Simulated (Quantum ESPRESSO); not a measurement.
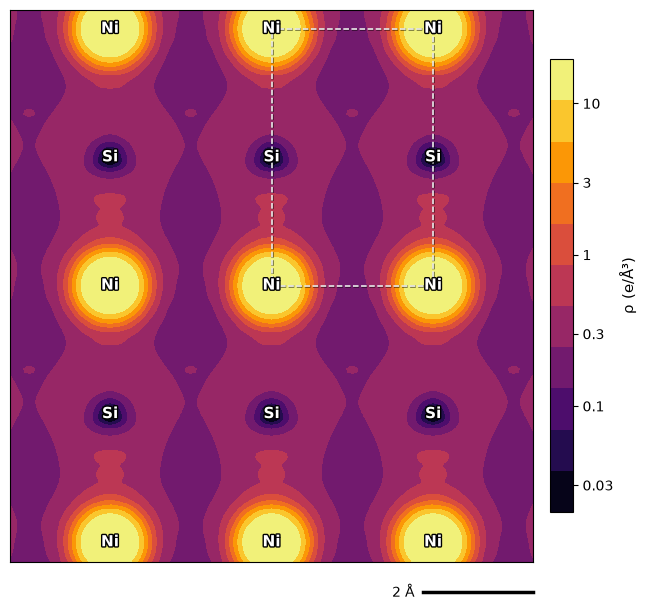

Figure 1: SiNi. Valence pseudo-density on the (010) plane of the conventional cell.

Space group Pmmn; a structure from a database of computed crystals, not necessarily the ambient phase; spin-polarised.

All numbers below come from Kohn-Sham DFT of a periodic cell, PBE0, SG15 PBE 1.2 (Quantum ESPRESSO 7.5).

The density is the valence pseudo-density of a pseudopotential calculation; it isn't the true density close to the nuclei.

```xyz
4
Lattice="2.9428 0.0000 0.0000 0.0000 3.2803 0.0000 0.0000 0.0000 4.6774" Properties=species:S:1:pos:R:3 pbc="T T T"
Ni    1.4714    1.6402    1.6020
Ni    0.0000    0.0000    3.0754
Si    1.4714    1.6402    3.9437
Si    0.0000    0.0000    0.7337
```

**What does the map show?**

- The section cuts through Ni and Si sites.
- Si–Ni (2.34 Å): ρ is about 0.4 e/Å³ halfway.
- Between the atoms the lowest density in this plane is 0.15 e/Å³.

Cost: the PBE0 single point behind this (4 atoms in its input) took 10 min of wall time on 2 MPI ranks of Arm Neoverse V1. The host was shared, so the time is rough.
